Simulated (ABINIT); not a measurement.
# Phonon dispersion of SnAs

SnAs in the cubic space group Fm3̄m; a = 5.812 Å. The plot shows phonons computed with PBE in ABINIT by linear response on a 4 × 4 × 4 mesh of wavevectors (a plane-wave cutoff of 1034 eV and 8 × 8 × 8 k-points), at the computed lattice constants. The density of states beside it is slightly smoothed.

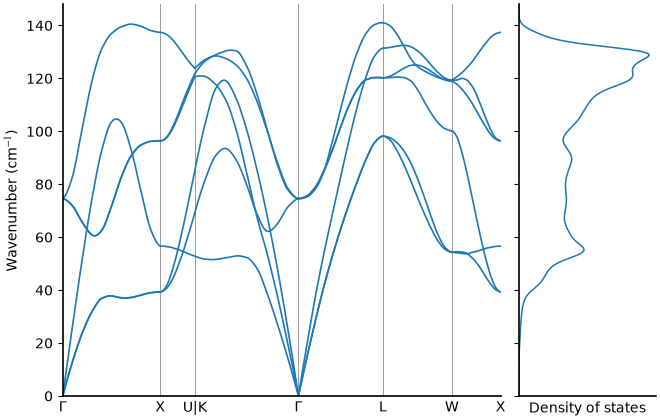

**What is the highest frequency on the path, in cm⁻¹ and in meV?** 141 cm⁻¹, which is 17.5 meV.

**How many atoms does the primitive cell hold, judging by the number of branches?** Two: there are 6 branches, three for each atom.

**Which of the acoustic branches coincide along a line from Γ?** Along Γ–X, for example, the two lowest branches coincide: they are the transverse acoustic pair, which reaches 39.3 cm⁻¹ at X.

Measured cost of this study's runs, whether or not they are used above (ABINIT, PBE, SnAs, 2 atoms, k-mesh 8×8×8, cutoff 38 Ha), on shared hosts:

| run | q-mesh | hardware | wall time |
| --- | --- | --- | --- |
| single point | – | 16 MPI ranks of Arm Neoverse V2 | 11 s |
| phonons by linear response | 4×4×4 | 16 MPI ranks of Arm Neoverse V2 | 42 min |
| phonon dispersion | 4×4×4 | 1 thread of Arm Neoverse V2 | 0.53 s |

Each time is that of one step. Some steps read the files of earlier runs, which need not all be listed here.
